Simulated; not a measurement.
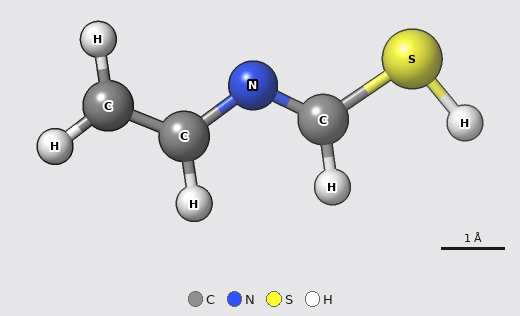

Figure 1. The structure as given in the input (ball-and-stick view, seen on its broad side). Bond lengths as drawn: C–C 1.33 Å, C–H 1.08 to 1.10 Å, C–N 1.27 to 1.39 Å, C–S 1.74 Å and H–S 1.34 Å.

# Run report: C3H5NS (charge +1), single-point calculation

C3H5NS, charge +1, multiplicity 2, computed with UKS B3LYP/ANO-RCC-VTZP.

The geometry comes from this level: PBE0-D4/def2-TZVP. Figures and captions count atoms from 1; the log counts them from 0 in places.

## Input
```yaml
crystal:
  periodic: [false, false, false]
  atoms:
    - {symbol: C, position_ang: [-0.800999, -1.747739, 1.061910]}
    - {symbol: C, position_ang: [-0.080747, -0.938648, 0.290641]}
    - {symbol: N, position_ang: [-0.356070, 0.417382, 0.195085]}
    - {symbol: C, position_ang: [0.377898, 1.117589, -0.561146]}
    - {symbol: S, position_ang: [0.084414, 2.826555, -0.724487]}
    - {symbol: H, position_ang: [-1.630324, -1.360010, 1.640759]}
    - {symbol: H, position_ang: [-0.572452, -2.803431, 1.124501]}
    - {symbol: H, position_ang: [0.757507, -1.328866, -0.294742]}
    - {symbol: H, position_ang: [1.216160, 0.714489, -1.143027]}
    - {symbol: H, position_ang: [1.087611, 3.051479, -1.586595]}
basis:
  gaussian: {orbitals: ANO-RCC-VTZP}
total_charge: 1
magnetization: {spin_polarized: true, initial_magnetization: 1}
hamiltonian: {xc: {name: B3LYP}}
accuracy: high
output: {forces: true}
```

Run on 4 threads of Arm Neoverse V2, 23 GiB of memory available, shared host.

Launch command:
```bash
dft run in.yaml --threads 4 --pin off --events-out ev --progress --plain --max-ram 10444MiB
```

## Output
```
Functional definition: B3LYP
  name "B3LYP"
  cite "Stephens, Devlin, Chabalowski & Frisch, J. Phys. Chem. 98, 11623 (1994) doi:10.1021/j100096a001"
  cite "Becke, Phys. Rev. A 38, 3098 (1988) doi:10.1103/PhysRevA.38.3098"
  cite "Lee, Yang & Parr, Phys. Rev. B 37, 785 (1988) doi:10.1103/PhysRevB.37.785"
  cite "Vosko, Wilk & Nusair, Can. J. Phys. 58, 1200 (1980) doi:10.1139/p80-159"
  parameter a0 = 0.2
  parameter ax = 0.72
  parameter ac = 0.81
  exchange = (1 - a0 - ax)*slater_x + ax*b88_x + a0*exact_x
  correlation = (1 - ac)*vwn_rpa_c + ac*lyp_c
4282 factors; integrals over basis functions are off by at most 3.6e-9 eV
mean field evaluation 1: about -15519.0555 eV, gradient 6.6e1 eV
mean field evaluation 2: about -15239.3274 eV, gradient 2.1e2 eV
mean field evaluation 4: about -15540.2697 eV, gradient 2.2e1 eV
mean field evaluation 8: about -15542.8484 eV, gradient 3.8e-1 eV
mean field evaluation 16: about -15543.0432 eV, gradient 2.2e-3 eV
mean field evaluation 32: about -15543.0432 eV, gradient 5.9e-8 eV
mean field -15543.04319828 eV, -571.1963020838 hartree, gradient 5.9e-8 eV, S^2 0.767429; 2 other end points of the search recorded, 0 dependent functions left out
the calculation of the forces begins
reference -15543.04324649 eV, -571.1963038554 hartree; 23, 22 occupied and 201, 202 virtual orbitals, 4282 factors
Total energy: -15543.04324649 eV, -571.1963038554 hartree
Relativity: scalar
Atom 0 at    -0.800999    -1.747739     1.061910 Å, force    -1.339335    -1.038727     1.323586 eV/Å
Atom 1 at    -0.080747    -0.938648     0.290641 Å, force     1.379337     2.341257    -1.662692 eV/Å
Atom 2 at    -0.356070     0.417382     0.195085 Å, force    -1.276491    -2.310582     1.572321 eV/Å
Atom 3 at     0.377898     1.117589    -0.561146 Å, force     1.476206     1.752863    -1.601448 eV/Å
Atom 4 at     0.084414     2.826555    -0.724487 Å, force    -0.175912    -0.910359     0.354829 eV/Å
Atom 5 at    -1.630324    -1.360010     1.640759 Å, force     0.015630    -0.050842    -0.000586 eV/Å
Atom 6 at    -0.572452    -2.803431     1.124501 Å, force    -0.018282     0.044235     0.005147 eV/Å
Atom 7 at     0.757507    -1.328866    -0.294742 Å, force    -0.126505     0.040975     0.092469 eV/Å
Atom 8 at     1.216160     0.714489    -1.143027 Å, force    -0.099507     0.104356     0.055688 eV/Å
Atom 9 at     1.087611     3.051479    -1.586595 Å, force     0.164859     0.026826    -0.139314 eV/Å
Dipole moment:     0.332906    -0.327488    -0.191827 e Å
```

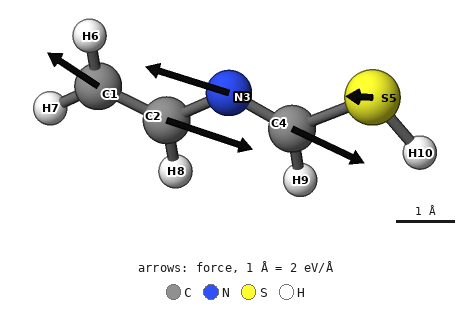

Figure 2. Forces on the atoms as black arrows (ball-and-stick view, seen at a tilt; atoms are numbered from 1 in the order of the input); the smallest are left out. The largest act on C2 (3.19 eV/Å); N3 (3.07 eV/Å); C4 (2.80 eV/Å); C1 (2.15 eV/Å), among others. The geometry is not a stationary point of this energy.

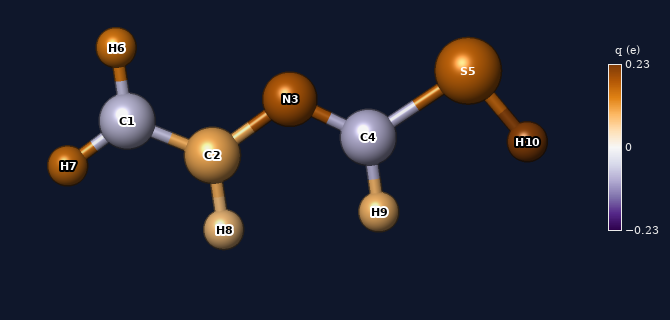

Figure 3. Mulliken charges, as the colour of each atom (ball-and-stick view, seen on its broad side; atoms are numbered from 1 in the order of the input; Mulliken charges depend strongly on the basis). By element: C −0.08 to +0.10, N +0.18, S +0.17 and H +0.08 to +0.22 e.

## Key numbers

- outcome: converged
- total energy: −15543.0432 eV
- ⟨S²⟩: 0.767
- SCF solution under orbital rotations: stable
- largest force (length of the vector): 3.186 eV/Å
- wall time: 2.4 min (CPU time 9.3 min)
- peak memory: 2.1 GiB
